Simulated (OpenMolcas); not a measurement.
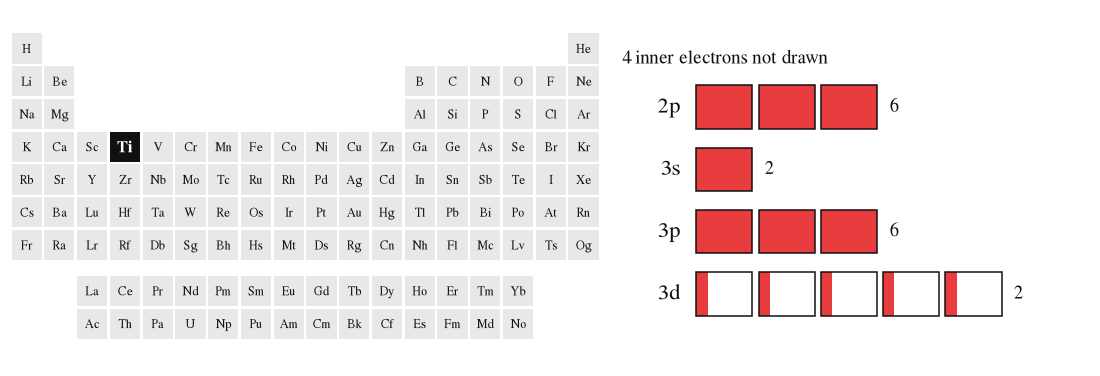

*Left, the place of titanium in the periodic table; right, the outer shells of the leading configuration of the lowest level: a box for each of the 2l + 1 orbitals, shaded by the share of the shell that is filled, with the electron count at the right.*

Multiconfigurational calculation, with input and output: Ti²⁺

- system: Ti²⁺, among 4 point charges of −2 e at 1.82 Å, square (D4h), whose field is part of the energies.
- method: state-averaged CASSCF, active space 2 electrons in the shell 3d, basis ANO-RCC-VTZP, DKH2 scalar Hamiltonian, spin-orbit coupling by RASSI with atomic mean-field integrals (OpenMolcas)

**Input**
```
&GATEWAY
Coord
1

Ti 0.0 0.0 0.0
Basis=ANO-RCC-VTZP
Group=XYZ
NoMove
AngMom=0.0 0.0 0.0
AMFI
XField
2 Angstrom 0
1.820000 0.000000 0.000000 -2.000000
0.000000 1.820000 0.000000 -2.000000
&SEWARD
&RASSCF
FileOrb=start.orb
Symmetry=1
Spin=3
nActEl=2 0 0
Inactive=3 6
Ras2=5 0
CIRoot=10 10 1
SDav=10
CIMx=300
Iter=120 100
PrWF=0.3
OrbListing=Nothing
MaxOrb=0
SupSym
1
15 4 5 6 7 8 12 13 14 15 16 17 18 19 20 21
0
>>> COPY $Project.JobIph JOB001
&RASSCF
FileOrb=start.orb
Symmetry=1
Spin=1
nActEl=2 0 0
Inactive=3 6
Ras2=5 0
CIRoot=15 15 1
SDav=15
CIMx=300
Iter=120 100
PrWF=0.3
OrbListing=Nothing
MaxOrb=0
SupSym
1
15 4 5 6 7 8 12 13 14 15 16 17 18 19 20 21
0
LevShft=1.5
>>> COPY $Project.JobIph JOB002
&RASSI
NrOfJobIphs=2 10 15
1 2 3 4 5 6 7 8 9 10
1 2 3 4 5 6 7 8 9 10 11 12 13 14 15
IphNames
JOB001
JOB002
EJob
SpinOrbit
DIPRint=1.0
SOCoupling=1000.0
Subsets=2
Property=9
'ANGMOM' 1 'ANGMOM' 2 'ANGMOM' 3 'MLTPL  1' 1 'MLTPL  1' 2 'MLTPL  1' 3
'AMFI' 1 'AMFI' 2 'AMFI' 3
SOProperty=3
'ANGMOM' 1 'ANGMOM' 2 'ANGMOM' 3
```

The file start.orb holds starting orbitals from an earlier step. A driver script formed the levels outside the program, from RASSI's spin-orbit matrix and the active-space energies, averaged over the components of each term or state.

Hardware: 1 CPU thread, shared host.

**Output (extracts)**
```
--- SEWARD ---
Basis set label: TI.ANO-RCC...6S5P3D2F1G.

      Electronic valence basis set:
      ------------------
      Associated Effective Charge  22.000000 au
      Associated Actual Charge     22.000000 au
      Nuclear Model: Point charge

      Shell  nPrim  nBasis  Cartesian Spherical Contaminant
         s      21       6        X
         p      15       5        X
         d      10       3                 X
         f       6       2                 X
         g       4       1                 X
                  Relativistic Douglas-Kroll-Hess integrals:
                    - DKH order of Hamiltonian: 2
                    - DKH order of Properties : 0
                  Atomic mean-field integrals
--- RASSCF ---
Wave function specifications:
      -----------------------------

      Number of closed shell electrons          18
      Number of electrons in active shells       2
      Max number of holes in RAS1 space          0
      Max nr of electrons in RAS3 space          0
      Number of inactive orbitals                9
      Number of active orbitals                  5
      Number of secondary orbitals              45
      Spin quantum number                      1.0
      State symmetry                             1
Orbital specifications:
      -----------------------

      Symmetry species                           1   2
                                                ag  au
      Frozen orbitals                            0   0
      Inactive orbitals                          3   6
      Active orbitals                            5   0
      RAS1 orbitals                              0   0
      RAS2 orbitals                              5   0
      RAS3 orbitals                              0   0
      Secondary orbitals                        22  23
      Deleted orbitals                           0   0
      Number of basis functions                 30  29
      Number of CSFs                            10
      Number of root(s) required                10
      Iter CI   SX   CI       RASSCF       Energy    max ROT     max BLB   max BLB  Level Ln srch  Step   QN
          iter iter root      energy       change     param      element    value   shift minimum  type update
 Nr of preliminary CI iterations:   1
        1   1   18    0  -856.70481691    0.00E+00  -2.92E-01*   4  20 2 -1.22E-01*  0.14   0.00    SX    NO
        2   1   18    0  -856.74434488   -3.95E-02* -1.48E-01*   5  11 2 -3.62E-02*  0.02   0.00    SX    NO
        3   1   18    0  -856.74406157    2.83E-04* -2.68E-01*   6  12 2  4.96E-02*  0.10   0.00    SX    NO
        4   1   17    0  -856.73419952    9.86E-03* -3.15E-01*   6  12 2 -7.51E-02*  0.00   0.00    SX    NO
        5   1   19    0  -856.73615200   -1.95E-03* -1.73E-01*   6  12 2  9.32E-02*  0.14   0.51    SX   YES
        6   1   18    0  -856.74805908   -1.19E-02*  5.30E-02    6  12 2  1.04E-02*  0.03   0.96    QN   YES
        7   1   16    0  -856.74826962   -2.11E-04*  1.44E-02    6  19 1 -3.54E-03*  0.05   0.72    QN   YES
        8   1   16    0  -856.74833381   -6.42E-05* -2.52E-03    7  20 1 -6.36E-04*  0.04   0.97    QN   YES
        9   1   14    0  -856.74833630   -2.49E-06*  8.66E-04    3  12 2 -1.41E-04*  0.04   0.81    QN   YES
       10   1   11    0  -856.74833657   -2.72E-07*  2.31E-04    6  12 2  5.21E-05   0.04   1.01    QN   YES
       11   1   10    0  -856.74833658   -5.65E-09   6.31E-05    4  17 1 -1.30E-05   0.04   0.74    QN   YES
      Convergence after 11 iterations
       12   1   10    0  -856.74833658   -1.12E-09   6.31E-05    4  10 2 -1.56E-06   0.04   0.74    QN   YES
      Natural orbitals and occupation numbers for root  1
      sym 1:   0.003977   0.996023  -0.000000   0.996023   0.003977
      Natural orbitals and occupation numbers for root  2
      sym 1:   0.025024   0.974976   0.974976   0.025024  -0.000000
      Natural orbitals and occupation numbers for root  3
      sym 1:   0.025024   0.974976   0.974976   0.025024   0.000000
::    RASSCF root number  1 Total energy:   -856.84947450
::    RASSCF root number  2 Total energy:   -856.83115267
::    RASSCF root number  3 Total energy:   -856.83115267
::    RASSCF root number  4 Total energy:   -856.76788086
::    RASSCF root number  5 Total energy:   -856.76788086
::    RASSCF root number  6 Total energy:   -856.76058559
::    RASSCF root number  7 Total energy:   -856.70777658
::    RASSCF root number  8 Total energy:   -856.70777658
::    RASSCF root number  9 Total energy:   -856.69483564
::    RASSCF root number 10 Total energy:   -856.56484984
--- RASSCF ---
Wave function specifications:
      -----------------------------

      Number of closed shell electrons          18
      Number of electrons in active shells       2
      Max number of holes in RAS1 space          0
      Max nr of electrons in RAS3 space          0
      Number of inactive orbitals                9
      Number of active orbitals                  5
      Number of secondary orbitals              45
      Spin quantum number                      0.0
      State symmetry                             1
Orbital specifications:
      -----------------------

      Symmetry species                           1   2
                                                ag  au
      Frozen orbitals                            0   0
      Inactive orbitals                          3   6
      Active orbitals                            5   0
      RAS1 orbitals                              0   0
      RAS2 orbitals                              5   0
      RAS3 orbitals                              0   0
      Secondary orbitals                        22  23
      Deleted orbitals                           0   0
      Number of basis functions                 30  29
      Number of CSFs                            15
      Number of root(s) required                15
      Iter CI   SX   CI       RASSCF       Energy    max ROT     max BLB   max BLB  Level Ln srch  Step   QN
          iter iter root      energy       change     param      element    value   shift minimum  type update
 Nr of preliminary CI iterations:   1
        1   1    8    0  -856.69859152    0.00E+00  -1.34E-02    4  12 1 -7.50E-03*  1.01   0.00    SX    NO
        2   1    9    0  -856.69925401   -6.62E-04*  9.14E-03    4  12 2 -5.29E-03*  1.01   0.00    SX    NO
        3   1    9    0  -856.69954657   -2.93E-04* -6.97E-03    4  12 2 -3.43E-03*  1.00   0.00    SX    NO
        4   1    9    0  -856.69970392   -1.57E-04*  5.36E-03    4  12 1 -2.57E-03*  1.00   0.00    SX    NO
        5   1    8    0  -856.69979195   -8.80E-05* -7.80E-03    4  12 1 -1.97E-03*  0.99   2.50    LS   YES
        6   1    8    0  -856.69987514   -8.32E-05*  7.92E-03    4  12 1 -1.08E-03*  0.99   2.05    LS   YES
        7   1    7    0  -856.69990470   -2.96E-05*  8.39E-04    7  16 1 -4.33E-04*  0.99   1.03    QN   YES
        8   1    7    0  -856.69990677   -2.07E-06*  1.04E-03    7  16 1 -2.32E-04*  0.99   2.25    LS   YES
        9   1    7    0  -856.69990770   -9.25E-07* -3.09E-04    4   9 2 -2.13E-04*  0.99   1.00    QN   YES
       10   1    7    0  -856.69990815   -4.55E-07* -4.28E-04    7  21 1 -1.35E-04*  0.99   2.39    LS   YES
       11   1    7    0  -856.69990838   -2.32E-07*  3.83E-04    6  10 2 -2.09E-04*  0.99   1.00    QN   YES
       12   1    6    0  -856.69990848   -9.92E-08* -1.55E-04    5  11 2 -4.25E-05   0.99   1.35    QN   YES
       13   1    5    0  -856.69990850   -1.33E-08* -3.67E-05    4  15 2 -1.42E-05   0.99   1.26    QN   YES
       14   1    5    0  -856.69990850   -3.14E-09   3.29E-05    6  10 2  1.19E-05   0.99   1.76    QN   YES
      Convergence after 14 iterations
       15   1    5    0  -856.69990850   -1.39E-09   3.29E-05    3  10 1  5.34E-06   0.99   1.76    QN   YES
      Natural orbitals and occupation numbers for root  1
      sym 1:   0.000000   0.992003   0.007997   0.992003   0.007997
      Natural orbitals and occupation numbers for root  2
      sym 1:   0.003078   0.996923   0.003078   0.996922   0.000000
      Natural orbitals and occupation numbers for root  3
      sym 1:   0.003732  -0.000000   0.996268   0.996268   0.003732
::    RASSCF root number  1 Total energy:   -856.81544936
::    RASSCF root number  2 Total energy:   -856.81513075
::    RASSCF root number  3 Total energy:   -856.79890965
::    RASSCF root number  4 Total energy:   -856.79890965
::    RASSCF root number  5 Total energy:   -856.79388684
::    RASSCF root number  6 Total energy:   -856.76360593
::    RASSCF root number  7 Total energy:   -856.72956309
::    RASSCF root number  8 Total energy:   -856.72956309
::    RASSCF root number  9 Total energy:   -856.70805699
::    RASSCF root number 10 Total energy:   -856.67032820
::    RASSCF root number 11 Total energy:   -856.67032819
::    RASSCF root number 12 Total energy:   -856.63959705
::    RASSCF root number 13 Total energy:   -856.59912019
::    RASSCF root number 14 Total energy:   -856.54122216
::    RASSCF root number 15 Total energy:   -856.42495636
--- RASSI ---
SPIN-FREE ENERGIES:
  (Shifted by EMIN (a.u.) =       -856.8494745017)

 SF State       Relative EMIN(au)   Rel lowest level(eV)    D:o, cm**(-1)      L_eff

     1             0.0000000000        0.0000000000              0.0000         2.6
     2             0.0183218355        0.4985625429           4021.1781         2.3
     3             0.0183218355        0.4985625429           4021.1781         2.3
    11             0.0340251421        0.9258712848           7467.6555         3.0
    12             0.0343437484        0.9345410032           7537.5815         3.1
    13             0.0505648552        1.3759398059          11097.7030         3.6
    14             0.0505648552        1.3759398059          11097.7030         3.6
    15             0.0555876570        1.5126172058          12200.0805         3.6
     4             0.0815936398        2.2202760474          17907.7340         2.5
     5             0.0815936398        2.2202760474          17907.7340         2.5
    16             0.0858685702        2.3366028311          18845.9728         1.9
     6             0.0888889113        2.4187904979          19508.8610         2.9
    17             0.1199114086        3.2629556540          26317.5122         3.0
    18             0.1199114094        3.2629556767          26317.5124         3.0
    19             0.1414175160        3.8481666509          31037.5572         3.1
     7             0.1416979207        3.8557968510          31099.0989         2.3
     8             0.1416979207        3.8557968510          31099.0989         2.3
     9             0.1546388581        4.2079376974          33939.3064         2.9
    20             0.1791463043        4.8748192809          39318.0691         3.3
    21             0.1791463083        4.8748193884          39318.0700         3.3
    22             0.2098774532        5.7110564446          46062.7767         2.9
    23             0.2503543116        6.8124878700          54946.4202         3.0
    10             0.2846246635        7.7450316530          62467.8931         1.3
    24             0.3082523440        8.3879735925          67653.5696         3.8
    25             0.4245181415       11.5517271155          93170.9626         2.4
     Dipole printing threshold changed to   1.00000000E+00
Eigenvalues of complex Hamiltonian:
   -----------------------------------
  (Shifted by EMIN (a.u.) =       -856.8494745017)

 SO State       Relative EMIN(au)   Rel lowest level(eV)    D:o, cm**(-1)     J-value

     1            -0.0000233453        0.0000000000              0.0000         2.9
     2            -0.0000136057        0.0002650291              2.1376         2.8
     3            -0.0000136057        0.0002650291              2.1376         2.8
     4             0.0181373948        0.4941789145           3985.8217         2.3
     5             0.0181488666        0.4944910780           3988.3395         2.4
     6             0.0183289357        0.4993910088           4027.8601         2.5
     7             0.0183289357        0.4993910088           4027.8601         2.5
     8             0.0184858405        0.5036606055           4062.2967         2.3
     9             0.0184907754        0.5037948897           4063.3798         2.3
    10             0.0340334661        0.9267330500           7474.6061         2.4
    11             0.0343584214        0.9355755350           7545.9256         2.5
    12             0.0505658985        1.3766034545          11103.0556         3.5
    13             0.0505658985        1.3766034545          11103.0556         3.5
    14             0.0555864858        1.5132205929          12204.9472         3.6
    15             0.0811629232        2.2091909104          17818.3264         1.4
    16             0.0811860405        2.2098199634          17823.4000         1.5
    17             0.0815779615        2.2204846796          17909.4167         1.7
    18             0.0815779615        2.2204846796          17909.4167         1.7
    19             0.0819840781        2.2315356731          17998.5490         1.5
    20             0.0819916161        2.2317407929          18000.2034         1.5
    21             0.0858848291        2.3376805162          18854.6649         1.9
    22             0.0888948998        2.4195887126          19515.2991         2.5
    23             0.0888948998        2.4195887126          19515.2991         2.5
    24             0.0889118486        2.4200499119          19519.0189         2.7
    25             0.1198974462        3.2632109782          26319.5715         2.5
    26             0.1198974471        3.2632110009          26319.5717         2.5
    27             0.1413495029        3.8469511772          31027.7537         2.5
    28             0.1416599878        3.8553999026          31095.8973         1.8
    29             0.1416615014        3.8554410908          31096.2295         1.8
    30             0.1417073422        3.8566884808          31106.2904         2.0
    31             0.1417073422        3.8566884808          31106.2904         2.0
    32             0.1417434723        3.8576716319          31114.2200         1.8
    33             0.1417777157        3.8586034425          31121.7356         1.8
    34             0.1546486801        4.2088402259          33946.5858         2.4
    35             0.1546486801        4.2088402259          33946.5858         2.4
    36             0.1546808268        4.2097149813          33953.6411         2.6
    37             0.1791547610        4.8756846596          39325.0488         2.4
    38             0.1791547650        4.8756847671          39325.0497         2.4
    39             0.2098844179        5.7118812222          46069.4290         2.4
    40             0.2503417460        6.8127812025          54948.7861         1.3
    41             0.2846260775        7.7457053906          62473.3272         1.6
Weights of the five most important spin-orbit-free states for each spin-orbit state.

 SO State  Total energy (au)           Spin-free states, spin, and weights
 -------------------------------------------------------------------------------------------------------
    1        -0.000023       1 1.0  0.9988    3 1.0  0.0006    2 1.0  0.0006   15 0.0  0.0000   16 0.0  0.0000
    2        -0.000014       1 1.0  0.9994    2 1.0  0.0005   14 0.0  0.0000   13 0.0  0.0000    3 1.0  0.0000
    3        -0.000014       1 1.0  0.9994    3 1.0  0.0005   13 0.0  0.0000   14 0.0  0.0000    2 1.0  0.0000
    4         0.018137       2 1.0  0.5000    3 1.0  0.5000    7 1.0  0.0000    8 1.0  0.0000    5 1.0  0.0000
    5         0.018149       3 1.0  0.4994    2 1.0  0.4994    1 1.0  0.0011   16 0.0  0.0001   15 0.0  0.0000
    6         0.018329       3 1.0  0.9994    1 1.0  0.0005    6 1.0  0.0000   13 0.0  0.0000   14 0.0  0.0000
    7         0.018329       2 1.0  0.9994    1 1.0  0.0005    6 1.0  0.0000   14 0.0  0.0000   13 0.0  0.0000
    8         0.018486       3 1.0  0.4994    2 1.0  0.4994   12 0.0  0.0011    6 1.0  0.0000   22 0.0  0.0000
    9         0.018491       2 1.0  0.4995    3 1.0  0.4995   11 0.0  0.0009    9 1.0  0.0000   19 0.0  0.0000
   10         0.034033      11 0.0  0.9990    3 1.0  0.0005    2 1.0  0.0005    5 1.0  0.0001    4 1.0  0.0001
   11         0.034358      12 0.0  0.9989    2 1.0  0.0006    3 1.0  0.0006    5 1.0  0.0000    4 1.0  0.0000
   12         0.050566      14 0.0  0.9999    1 1.0  0.0001    6 1.0  0.0000    2 1.0  0.0000    3 1.0  0.0000
```

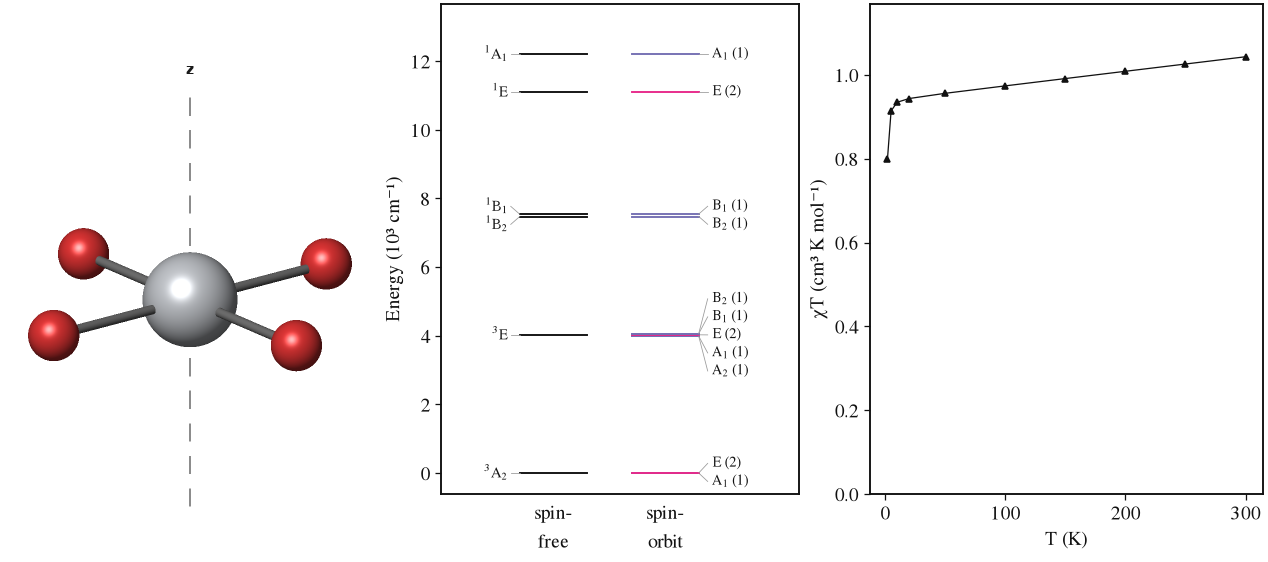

*Ti²⁺ (3d²) among 4 point charges of −2 e at 1.82 Å, arranged as: square (D4h), with its levels and susceptibility. Labels give the representation in O, Td, D4 or D3 as the site allows (double group for half-integer spin) where it could be assigned and, in brackets, the degeneracy; spin-free states, where drawn, share the zero of the spin-orbit levels. Powder susceptibility by Van Vleck's formula.*

The ground level is A₁, non-degenerate, 100 % from states of spin multiplicity 3. The next level lies at 2.1 cm⁻¹ (E). The lowest spin-free state is ³A₂; of the same spin there follows at 4,020 cm⁻¹ (³E) above it. χT is 0.800 cm³ K mol⁻¹ at 2 K and 1.04 at 300 K, an effective moment of 2.89 μB.

**Summary**

| quantity | value |
| --- | --- |
| outcome | converged |
| energy of the lowest spin-free term | −856.84947 hartree |
| energy of the lowest spin-orbit level | −856.84950 hartree |
| largest spread among components of a term | 0.0 cm⁻¹ |
| wall time | 25 s |

**Remarks**

Without dynamic correlation the splittings between terms come out too large, often by 20 to 50 %. To bear in mind: point charges lack covalency, field too small at true ligand charges.
